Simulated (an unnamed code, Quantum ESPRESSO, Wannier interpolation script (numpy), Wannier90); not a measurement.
# Do two codes agree on the Hall response of In?, part 2 of 2

Aim: run one cell of In through two programs and see how far the Hall conductivities agree.

unnamed code, and Quantum ESPRESSO with Wannier90; PBE, plane waves, spinors with spin–orbit coupling; Wannier interpolation.

So far. Step 4 (Sums over the zone): On the meshes from coarse to fine the spin Hall component z:xy at 300 K reads -112, -120 and -120 (hbar/e) S/cm. The last step changes it by under 1 %, so at the Fermi energy the sum has settled for this model. Step 5 (Self-consistent run, Quantum ESPRESSO): The run, held to time reversal, converged; its Fermi energy lies at 10.62 eV on this program's zero.

## (9) Interpolation on dense meshes

Level of this step: Wannier interpolation of PBE plane-wave DFT on spinors with spin-orbit coupling, PseudoDojo norm-conserving fully relativistic potentials; rigid bands, intrinsic parts (Wannier interpolation script (numpy)).

The same sums are made on Wannier90's model.

A script takes Wannier90's subspace and gauge as they are, with no iterations of its own, and reads the exact spin matrices. Pairs of states closer than 0.02 eV are damped in the spin and orbital sums (the key broadening serves the optics alone). Meshes are rounded to multiples of the Wannier mesh, and the results are averaged over the point group, which imposes its zeros and equalities. 

Input file berry.in:

```
seed = w
model = wannier90
reduce_mesh = true
fermi_energy = 10.62169
temperature = 300
threads = 2
electrons = 3
meshes = 36 36 36  84 84 84  120 120 120
outer_window = 0.81 23.77
frozen_window = 0.81 12.02
broadening = 0.05
```

Command:

```console
$ python berry.py berry.in
```

Log:

```text
Wannier interpolation of Berry-phase quantities

 bands 14, functions 8, k-points 216 (6 6 6), neighbours 10
 states in the outer window: 10 to 12; frozen: 2 to 6
 subspace: Omega_I = 13.8383 A^2 [...]; least singular value of the projections 5.48e-01; [...]; share on the trial orbitals 0.9780
 total spread 21.2115 A^2
   n      centre (A)                     spread (A^2)
   1    0.0000    0.0000    0.0000     1.9544
   2    0.0000    0.0000    0.0000     1.9544
   3    0.0000    0.0000    0.0000     2.9841
   4    0.0000    0.0000    0.0000     2.9841
   5    0.0000    0.0000    0.0000     2.8336
   6    0.0000    0.0000    0.0000     2.8336
[...]
sums are averaged over 32 operations of the point group (16 with time reversal)
 Fermi level of the model for 3 electrons at 300 K: 10.6050 eV (-17 meV from the typed one)
 model ready after 2 s

 anomalous Hall conductivity at the Fermi level (S/cm)
   mesh            T = 0: yz          zx          xy    |  T: yz          zx          xy       seconds   points summed
   36   36   36          0.0         0.0         0.0  |         0.0         0.0         0.0       2.3     46656
   84   84   84          0.0         0.0         0.0  |         0.0         0.0         0.0       2.5     52704
  120  120  120          0.0         0.0         0.0  |         0.0         0.0         0.0       7.0    138456
 mesh 36 36 36: spin Hall z:xy x:yz y:zx    -115.7    -203.7    -198.7; orbital     809.3    1993.3     940.5; Nernst   0.000   0.000   0.000
 mesh 84 84 84: spin Hall z:xy x:yz y:zx    -124.9    -206.8    -201.0; orbital     779.8    2004.6     913.0; Nernst   0.000   0.000   0.000
 mesh 120 120 120: spin Hall z:xy x:yz y:zx    -123.6    -206.8    -201.0; orbital     781.5    2005.3     913.9; Nernst   0.000   0.000   0.000
 largest part removed by the averaging on the shifted mesh 36 36 36 (noise of model and mesh): ahc 0, shc 2, ohc 27

 at the Fermi level, T = 300 K: states below 3.000, density of states 0.405 /eV a cell
[...]
plasma energies xx yy zz (eV):   10.349   10.349   10.310
[...]
spin Hall conductivity ((hbar/e) S/cm); rows current, columns field
   x         0.0        0.0        0.0
             0.0        0.0     -206.8
             0.0      201.0        0.0
   y         0.0        0.0      206.8
             0.0        0.0        0.0
          -201.0        0.0        0.0
   z         0.0     -123.6        0.0
           123.6        0.0        0.0
             0.0        0.0        0.0
 orbital (atom-centred) Hall conductivity ((hbar/e) S/cm); rows current, columns field
   x         0.0        0.0        0.0
             0.0        0.0     2005.3
             0.0     -913.9        0.0
   y         0.0        0.0    -2005.3
             0.0        0.0        0.0
           913.9        0.0        0.0
   z         0.0      781.5        0.0
          -781.5        0.0        0.0
             0.0        0.0        0.0
[...]
done after 14 s
```

Run time: 14 s. Hardware: 2 threads of Arm Neoverse V2, shared host; peak memory 0.1 GiB.

The model follows the run's bands within 1.4 eV of the Fermi energy to 29 meV r.m.s. and 58 meV at worst, inside the 50 and 400 meV that were set as limits.

On the meshes from coarse to fine the spin Hall component z:xy at 300 K reads -116, -125 and -124 (hbar/e) S/cm. The last step changes it by about 1 %, so at the Fermi energy the sum has settled for this model.

## (10) The two chains compared

Potentials: norm-conserving in the unnamed code, norm-conserving in Quantum ESPRESSO (the same PseudoDojo files). Cutoffs 760 and 653.1 eV, self-consistent meshes 9×9×9 and 9×9×9, smearing 0.05 and 0.05 eV.

| quantity | unnamed code | Quantum ESPRESSO |
| --- | --- | --- |
| spin Hall conductivity ((hbar/e) S/cm) | -120 | -124 |
| miss along the path near the Fermi energy, r.m.s. (eV) | 0.02303 | 0.0288 |

The runs together, line y:zx. Spin Hall conductivity, y:zx against shift of the Fermi energy, zero at the neutral filling; values in (hbar/e) S/cm:

| shift of the Fermi energy (eV) | unnamed code | Quantum ESPRESSO |
| --- | --- | --- |
| -1.50 | -5.3 | -19.8 |
| -1.25 | -25.3 | -27.1 |
| -1.00 | -68.6 | -64.5 |
| -0.75 | -218 | -214 |
| -0.50 | -267 | -273 |
| -0.25 | -293 | -286 |
| 0.00 | -242 | -201 |
| 0.25 | -137 | -103 |
| 0.50 | -91.7 | -64.5 |
| 0.75 | -73.5 | -49.5 |
| 1.00 | -64.7 | -44.1 |
| 1.25 | -60.2 | -43.6 |
| 1.50 | -58.2 | -46 |

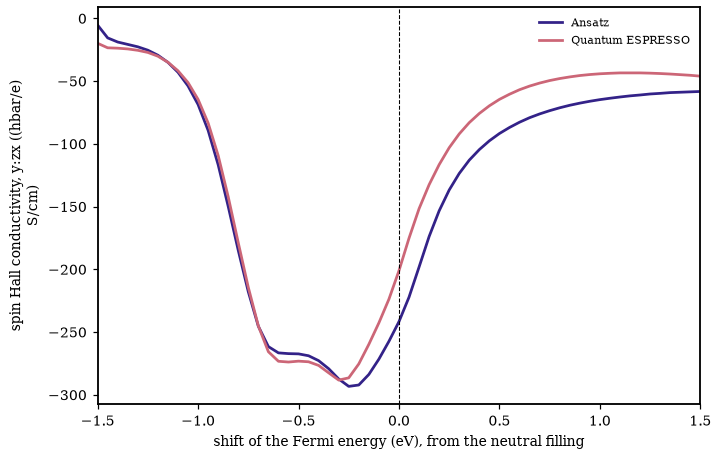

Spin Hall conductivity, y:zx, plotted against shift of the Fermi energy.

## (11) By hand

The volume an atom is 26.14 Å³, and its cube root, d = 2.97 Å, serves as a length scale. One conductance quantum over that length gives (e²/h)/d = 3.874×10⁻⁵ S / 2.97×10⁻⁸ cm = 1304 S/cm. The computed -124 (ħ/e) × S/cm is -0.10 of that. For a sample with a resistivity of 50 μΩ cm (σ = 2×10⁴ S/cm, a value assumed for the example) the spin Hall angle, θ = (2e/ħ) σ_s/σ, would be 2 × -124/20000 = -1.2 %; authors who leave out the factor 2 quote half of that.

## (12) Results

```json
{
  "spin Hall conductivity, the unnamed code": "-120 (hbar/e) S/cm",
  "spin Hall conductivity, Quantum ESPRESSO": "-124 (hbar/e) S/cm"
}
```

The spin Hall conductivities, -120 and -124, differ by 3.2 % of the larger. Over the scan the two curves (y:zx) lie furthest apart at a shift of 0.05 eV (-222 against -175), which is 16 % of the larger curve's peak. Both models are summed by one script on like meshes, so this tests the states and the Wannier functions, not the sum. The spin operators differ too: projected for the unnamed code, exact for Quantum ESPRESSO. postw90, at 0 K, on coarse meshes and at the typed Fermi energy, gives a spin Hall component z:xy of -117 on 48×48×48; sums at 0 K on such meshes scatter, so these are rough checks. The orbital Hall values in the logs, 783 and 782, use the same shells but different trial orbitals. Only the intrinsic part is computed; wherever there are carriers, scattering adds side-jump and skew parts of either sign.

[Logs and program files are shortened in this print: banners, set-up blocks, solver, clock and traceback lines can be left out without a mark of their own.]

[Logs are printed without paths, hosts, clocks, repeated set-up lines and the standing remarks that a program may print on its own settings, such as how far it seeks lower states.]

[Hosts, paths, dates, database ids (printed as entryN), source tags and the programs' standing remarks are cut or masked in the printed files.]

[Where a cell is said to come from a database of computed structures, the database is the Materials Project.]

[Lattice constants of own cells that a recipe calls measured were typed without a cited source.]

[This study's Quantum ESPRESSO runs used version 7.5.]
